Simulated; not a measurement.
# BP (F-43m): Sb_P, q = +1, part 2 of 2

Wanted: the geometry of Sb_P at charge +1 in BP (F-43m), and the states that it brings. We take a cell of 54 host atoms with 1 P taken out and 1 Sb put in.

Plane-wave PAW DFT, r2SCAN; relaxation and single points of a defect supercell at fixed charge in a uniform background.

So far: Starting point; Relaxation, r2SCAN.

## Step 2: Relaxation, r2SCAN (continued)

Level of this step: plane-wave PAW DFT, r2SCAN; relaxation of all atoms of a defect supercell at fixed charge in a uniform background; PAW set soft_1.

Step by step:

```csv
step,energy less that of the first step (eV),largest force component (eV/Å)
1,0.0000,4.7857
2,-3.1132,0.9598
3,-3.4729,0.1181
4,-3.4618,0.3695
5,-3.4769,0.0228
6,-3.4770,0.0121
```

Relaxation step 4 was tried and not accepted.

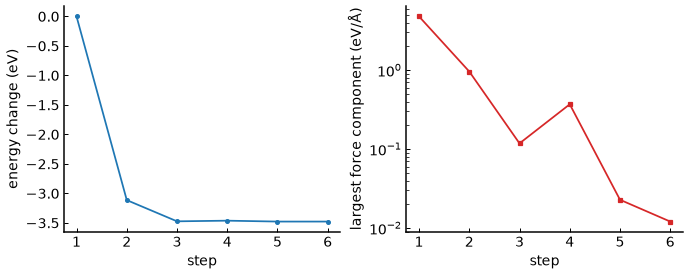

Energy and largest force along the relaxation.

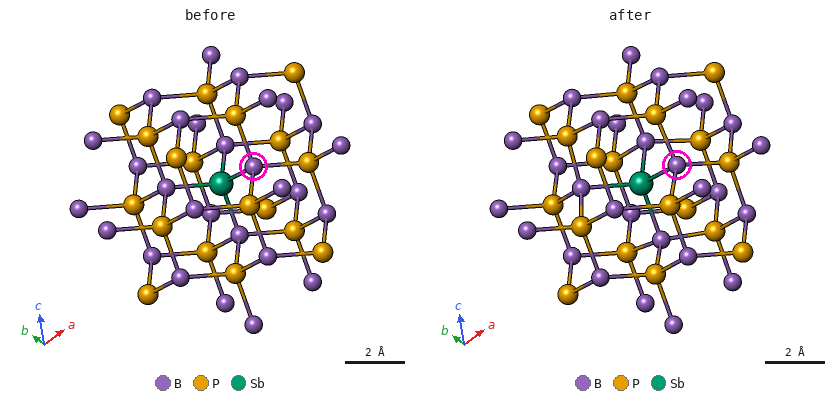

Before and after: the atoms that start within 5 Å of the centre. B29, which moves most, is ringed if it is among them.

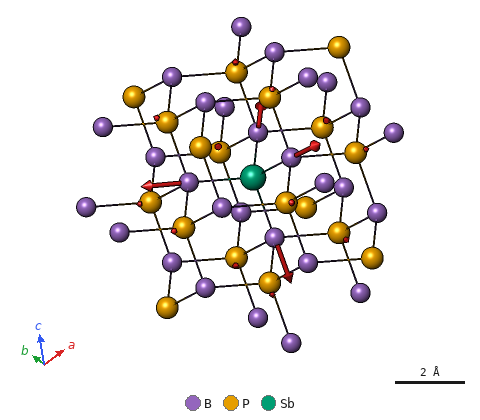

Displacements in the relaxation from the typed sites near the centre, exaggerated, the mean shift taken out; the longest in the cell stands for 0.19 Å.

The atoms that moved most (Å, from the sites as typed, ahead of the random displacement, the mean shift of all atoms taken out):

| atom | dx | dy | dz | length |
| --- | --- | --- | --- | --- |
| B29 | -0.114 | 0.108 | -0.115 | 0.195 |
| B17 | 0.103 | -0.109 | -0.114 | 0.188 |
| B33 | -0.113 | -0.109 | 0.102 | 0.188 |
| B35 | 0.101 | 0.104 | 0.101 | 0.176 |
| P12 | 0.023 | 0.021 | 0.011 | 0.032 |
| P28 | 0.010 | 0.020 | 0.023 | 0.032 |
| P16 | 0.022 | 0.009 | 0.022 | 0.032 |
| P8 | -0.018 | -0.020 | 0.009 | 0.029 |

The largest force component ends at 0.0121 eV/Å, within the tolerance of 0.02 eV/Å. The energy fell by 3.48 eV, counted from the randomly displaced start.

Neighbours of Sb10 at the end:

```
atom  distance (Å)
 B35         2.136
 B33         2.152
 B17         2.153
 B29         2.163
 P52         3.232
 P14         3.232
 P16         3.234
 P22         3.234
  P6         3.234
 P26         3.235
 P28         3.235
 P48         3.235
 P12         3.235
  P8         3.238
 P46         3.238
  P4         3.238
```

## Step 3: Single point

This run also reports how far each state near the gap is spread, and the spin density at the nuclei.

qp1_M1.point/input.yaml

```yaml
crystal:
  checkpoint: "../qp1_M1.relax.run"
  host: checkpoint
total_charge: 1
basis:
  ecutwfc: 500
  xc_grid: 2
hamiltonian:
  xc: r2scan
  pseudopotentials: { kind: paw, paw: { folder: soft_1 } }
kpoints:
  mp_grid: { grid: [2, 2, 2], shift: [0.5, 0.5, 0.5] }
magnetization:
  spin_polarized: true
  initial_magnetization: 1
  spin_locking: { lock_magnetization: hard }
scf:
  occupations: { method: fixed }
  max_iter: 80
output:
  forces: true
  eigenvalues: true
  charged_corrections:
    epsilon: 9.31
    static_epsilon: 9.42
    defect_position: [0.25, 0.583333, 0.583333]
  eigenstates: { localisation: true }
  populations: true
  efg: {}
checkpoint:
  read: "../qp1_M1.relax.run"
  write: "../qp1_M1.point.run"
  compress: false
  write_wavefunctions: false
  write_every: 100000
```

Command:

```
dft run input.yaml --threads 4 --pin off --max-ram 7536MiB --backend cpu --events-out ev --progress --plain --runs-dir out
```

Numbers of over 12 decimals in the logs are rounded to 6 here.

Output:

```text
[...]
crystal.checkpoint: the structure is that of <dir>, a `relax` run, at its step 6: its result, under r2scan at a charge of 1 e; 54 atoms read, 0 with a starting moment; crystal.structure_sha256 for this input is
Sb: output.efg is read without spin–orbit coupling, which moves field gradients at and beside such atoms by some per cent and up to a factor of two; PAW files take it under magnetization.noncollinear and magnetization.spin_orbit
[...]
Crystal: 54 atoms, lattice volume = 630.129 Å³
Basis set: ecut = 500 eV, 16049 PW (Γ), exchange–correlation on 144×144×144 points (8 copies of the dense FFT grid, shifted against one another)
Bands: 167, of which v1, the nominal top of the filled ones, is band 113 counted from 1 (112 counted from 0)
Symmetry: 1 space group operations
[...]
k-points: 4 of 8 (time reversal used)
[...]
Stability of the state it starts from, as read at its close in the collinear treatment: not read, because the mixer in use, unlike msr1, does not test its closes by its own steps (another_mixer); its run was given moments
Starting moments: Σ|m| = 1 μB on 54 of 54 sites; this step starts from the density that it was given
[...]
SCF iter   1: F=—  HF=-30497.009080 eV  |F-HF|=—  |Δ(HF+E_count)|=         —  Δρ=5.22e-7 (↑5.22e-7 ↓5.19e-7)  dr2=5.91e-9  dr2_τ=2.13e-11  dr2_m=3.10e-12  M=1.000 μB ∫|m|=1.084 μB  β_m=1.20  ethr=8.36e-12  ⟨swp⟩=3.0  Hψ=3162  notcnv=0
[...]
SCF iter   2: F=-30497.009080 eV  HF=-30497.009080 eV  |F-HF|=8.95e-10  |Δ(HF+E_count)|=  6.26e-10  Δρ=3.87e-7 (↑3.87e-7 ↓3.86e-7)  dr2=3.31e-9  dr2_τ=1.28e-11  dr2_m=8.15e-13  M=1.000 μB ∫|m|=1.084 μB  ethr=2.63e-12  ⟨swp⟩=2.0  Hψ=2259  notcnv=0
SCF 1 converged in 2 iterations: F = -30497.009080 eV  dr2 = 3.31e-9
[...]
this state was not tested for a lower state beside it, because the mixer in use, unlike msr1, does not test its closes by its own steps (another_mixer; see scf.mixing.algorithm and scf.lower_state_search)
SCF converged after 2 iterations
Magnetization: 1.0000 μB (113.0000 up, 112.0000 down)
Absolute magnetization: 1.0863 μB (∫|ρ↑−ρ↓|, with the PAW one-centre terms)
[...]
Per-site moments (μB) at R_I (Å): [(0.011643, 0.807516), (0.00611553, 0.809404), (0.00795884, 0.807336), [... 51 left out ...]
Free energy (F): -30497.009080 eV
[...]
Internal energy: -30497.009080 eV  (E = F + TS)
E sigma→0 (E₀):  -30497.009080 eV
Fermi energy:    9.454152 (↑ 9.403054, ↓ 9.454152) eV
[...]
--- Forces (eV/Å), atoms counted from 1 ---
  atom   1  B     -0.00030510     0.00045910     0.00056575
  atom   2  P     -0.00131781     0.00142883    -0.00069511
  [... 1 atom left out ...]
  atom   4  P     -0.00141603     0.00279073    -0.00182191
  [... 1 atom left out ...]
  atom   6  P      0.00153865     0.00052577     0.00029327
  [... 1 atom left out ...]
  atom   8  P     -0.00279858    -0.00116453     0.00064470
  [... 1 atom left out ...]
  atom  10  Sb     0.00019250     0.01204781    -0.00104531
  [... 6 atoms left out ...]
  atom  17  B     -0.00028117    -0.00147028     0.00063683
  [... 4 atoms left out ...]
  atom  22  P      0.00196107     0.00080197    -0.00029229
  [... 3 atoms left out ...]
  atom  26  P      0.00127192     0.00168064    -0.00079790
  [... 2 atoms left out ...]
  atom  29  B     -0.00221099    -0.00068645    -0.00003276
  [... 3 atoms left out ...]
  atom  33  B      0.00008124    -0.00219915     0.00042135
  [... 1 atom left out ...]
  atom  35  B      0.00078281    -0.00072781     0.00039103
  [... 19 atoms left out ...]
  max |Σ_I F_I| component: 7.46e-3 eV/Å
--- PAW observables at the nuclei: V_zz in 10²¹ V/m², potentials from the cell's mean, atoms counted from 1 ---
  [... 6 lines on atoms farther from the defect left out ...]
  atom   4  P  V_zz =    -0.523366   η = 0.5439   by run symmetry: allowed
            electrostatic potential = -1495.493824 V   contact ρ = 16083.978473 e/Å³   contact ρ_s (e/Å³): all electrons -0.015855, valence -0.015543
  [... 2 lines on atoms farther from the defect left out ...]
  atom   6  P  V_zz =    +0.345671   η = 0.9485   by run symmetry: allowed
[...]
atom   8  P  V_zz =    +0.707516   η = 0.8203   by run symmetry: allowed
[...]
atom  10  Sb V_zz =    -6.338958   η = 0.8345   by run symmetry: allowed
[...]
atom  17  B  V_zz =    +0.225642   η = 0.6575   by run symmetry: allowed
[...]
atom  22  P  V_zz =    +0.375457   η = 0.8657   by run symmetry: allowed
[...]
atom  26  P  V_zz =    +0.400785   η = 0.8672   by run symmetry: allowed
[...]
atom  29  B  V_zz =    +0.334156   η = 0.2687   by run symmetry: allowed
[...]
atom  33  B  V_zz =    +0.210780   η = 0.7374   by run symmetry: allowed
[...]
atom  35  B  V_zz =    -0.045297   η = 0.9636   by run symmetry: allowed
[...]
--- Charged-cell corrections in eV (Makov–Payne, q = +1.000 e, ε = 9.310 of the electrons, 9.420 with the ions) ---
[...]
E_corr1          = +0.260537  (monopole, q²α_M/2εL)
  F Makov-Payne    = n/a  (the rows are of the electrons' constant alone; dft place-levels tells what screens the charge)
[...]
--- Band table (eV; the first three rows and the last of 8) ---
[...]
[... further k-points left out ...]
--- Löwdin populations: 54 sites ---
  site symbol       q [e]    m [muB]
     0      B      3.6203     0.0196
     1      P      4.2831     0.0098
  [... 1 atom left out ...]
     3      P      4.2647     0.0095
  [... 1 atom left out ...]
     5      P      4.2652     0.0159
  [... 1 atom left out ...]
     7      P      4.2639     0.0091
  [... 1 atom left out ...]
     9     Sb     13.8752     0.0576
  [... 6 atoms left out ...]
    16      B      3.7310     0.0480
  [... 4 atoms left out ...]
    21      P      4.2652     0.0163
  [... 3 atoms left out ...]
    25      P      4.2644     0.0135
  [... 2 atoms left out ...]
    28      B      3.7249     0.0605
  [... 3 atoms left out ...]
    32      B      3.7316     0.0467
  [... 1 atom left out ...]
    34      B      3.7435     0.0190
  [... 19 atoms left out ...]
  spilling = 0.007806 (of n_electrons = 225.000000)
```

Wall time 64 s (4 threads of Arm Neoverse V1, shared host); peak memory 3 GiB.

States next to the filling edge at the first k-point, on the run's own zero (eigenstates.tsv). The participation number counts the atoms that a state is spread over, of 54; bands count from 0.

| spin | band | energy (eV) | occupation | participation | largest share on | share |
| --- | --- | --- | --- | --- | --- | --- |
| down | 106 | 8.140 | 1.00 | 42.2 | B11 | 0.04 |
| down | 107 | 8.164 | 1.00 | 41.9 | B15 | 0.05 |
| down | 108 | 8.558 | 1.00 | 34.9 | B33 | 0.07 |
| down | 109 | 8.596 | 1.00 | 36.1 | B29 | 0.08 |
| down | 110 | 8.611 | 1.00 | 38.3 | B35 | 0.07 |
| down | 111 | 9.454 | 1.00 | 42.8 | B33 | 0.05 |
| down | 112 | 9.510 | 0.00 | 41.7 | B29 | 0.06 |
| down | 113 | 11.359 | 0.00 | 53.6 | P38 | 0.02 |
| down | 114 | 11.369 | 0.00 | 53.1 | P36 | 0.03 |
| down | 115 | 11.369 | 0.00 | 53.1 | P36 | 0.03 |
| down | 116 | 11.697 | 0.00 | 51.1 | P34 | 0.03 |
| up | 107 | 8.100 | 1.00 | 41.5 | B15 | 0.05 |
| up | 108 | 8.491 | 1.00 | 35.3 | B33 | 0.07 |
| up | 109 | 8.499 | 1.00 | 35.8 | B29 | 0.08 |
| up | 110 | 8.595 | 1.00 | 39.0 | B35 | 0.07 |
| up | 111 | 9.386 | 1.00 | 45.1 | B33 | 0.05 |
| up | 112 | 9.403 | 1.00 | 45.3 | B29 | 0.05 |
| up | 113 | 11.337 | 0.00 | 53.4 | P22 | 0.02 |
| up | 114 | 11.348 | 0.00 | 53.3 | P36 | 0.02 |
| up | 115 | 11.353 | 0.00 | 53.1 | P36 | 0.03 |
| up | 116 | 11.677 | 0.00 | 51.3 | P30 | 0.03 |
| up | 117 | 11.682 | 0.00 | 51.2 | P34 | 0.03 |

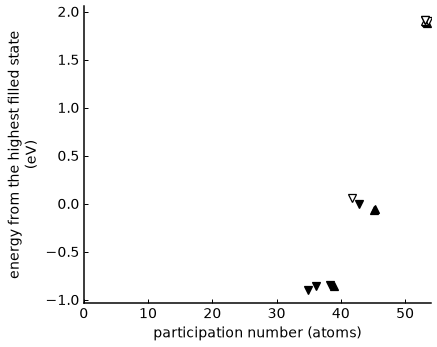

States next to the filling edge at the first k-point: energy against spread. Filled marks are occupied, open marks empty; triangles up and down are the spins.

Löwdin populations of the atoms near the centre, and their excess over far atoms of the same element, which can also hold differences between inequivalent host sites (the log counts sites from 0):

| atom | distance from the centre (Å) | electrons | excess |
| --- | --- | --- | --- |
| Sb10 | 0.02 | 13.875 | - |
| B33 | 2.15 | 3.732 | 0.108 |
| B29 | 2.15 | 3.725 | 0.102 |
| B35 | 2.15 | 3.743 | 0.120 |
| B17 | 2.16 | 3.731 | 0.108 |
| P4 | 3.22 | 4.265 | -0.017 |
| P22 | 3.22 | 4.265 | -0.017 |
| P8 | 3.23 | 4.264 | -0.018 |

The atoms' spheres hold 0.58 of the 1 μB, none over 0.04 μB.

Isotropic hyperfine couplings from the contact spin densities (Fermi contact term with core polarisation, no dipolar part), the largest:

```csv
atom,isotope,distance from the centre (Å),contact spin density (e/Å³),A (MHz)
Sb10,121Sb,0.02,-0.248,-39.5
P36,31P,5.55,-0.0366,-9.8
B29,11B,2.15,0.0273,5.8
P34,31P,5.54,-0.0214,-5.8
P18,31P,5.54,-0.0211,-5.6
P30,31P,5.55,-0.0177,-4.8
P4,31P,3.22,-0.0159,-4.3
P46,31P,3.23,-0.0146,-3.9
B17,11B,2.16,0.0184,3.9
P8,31P,3.23,-0.0145,-3.9
```

From the caveats of place-levels on the r2SCAN run of this state at a 2×2×2 shifted mesh, each cut to its opening words:

- charge +1 (1 μB): it parts from the run at its places by a charge that spreads by about 2.6 Å along one vector (1.4 Å or more is wide), by its potential at epsilon 9.31, taken [...]
- charge +1 (1 μB): a band-filling correction moves a carrier to the host's band edge, which changes its energy by -0.461 eV
- charge +1 (1 μB): its alignment with the host at atomic sites is doubtful: the mean over the far sites moves by +0.1221 eV from their farther parts to their nearer, more than [...]
- charge +1 (1 μB): filled levels lie above empty ones at the fixed electron count
- charge +1 (1 μB): flagged: stability check not made

## Step 4: What came out

```
charge                                                                 : +1
total moment                                                           : 1.00 μB, locked in the input
energy gained in the first finished relaxation of this state as set up : 3.48 eV, from the randomly displaced start
largest displacement from the ideal sites                              : 0.19 Å
neighbours of Sb10                                                     : B 2.14, B 2.15, B 2.15, B 2.16, P 3.23, P 3.23, P 3.23, P 3.23, P 3.23, P 3.24, P 3.24, P 3.24, P 3.24, P 3.24 Å
move of Sb10 off its site                                              : 0.00 Å
states at the filling edge                                             : highest filled above lowest empty
```

What this shows: At charge +1 the cell relaxes by 3.48 eV from its start (a figure that depends in part on that start) in its first finished relaxation; after the last one (r2SCAN) atoms stand up to 0.19 Å from the ideal sites. place-levels (r2SCAN) holds charge +1 at 1 μB, and puts (+1/0) at -0.04 eV (with band filling) above the valence top, with a gap of 1.41 eV. The energy fell by 3.477 eV from the randomly displaced start; against the sites as typed, B29 ends farthest off, by 0.19 Å, once the mean shift is taken out. Against a neutral run at the same places, place-levels reads the difference in charge as wide (2.59 Å where it is widest against the cell, wide from 1.36 Å); the carrier so read can be that of either run. Under r2SCAN at a 2×2×2 shifted mesh, the highest filled level lies above the lowest empty one, over k-points or spin channels, which fixed occupations don't describe. Under r2SCAN at a 2×2×2 shifted mesh, the place-levels run that reads this state adds a band-filling term of -0.46 eV, which it does where it finds carriers beyond a band edge of the host. Under r2SCAN the spin or a carrier reads as spread out; as far as it is, those hyperfine couplings shrink as the cell grows and aren't those of a centre alone. What this leaves open: r2SCAN makes the gap too small and tends to spread out bound carriers; spin–orbit coupling, which can matter with heavy atoms, is left out.

[Logs are printed without paths, hosts, clocks, repeated set-up lines and the standing remarks that a program may print on its own settings, such as how far it seeks lower states.]

[Hosts, paths, dates, database ids (printed as entryN), source tags and the programs' standing remarks are cut or masked in the printed files.]

[A defect's name tells the site on which it was built; relaxed atoms can leave that site.]

[For some hosts the program warned that the k-mesh of the response run may be too coarse for force constants and the static dielectric constant; such warnings are not shown here.]
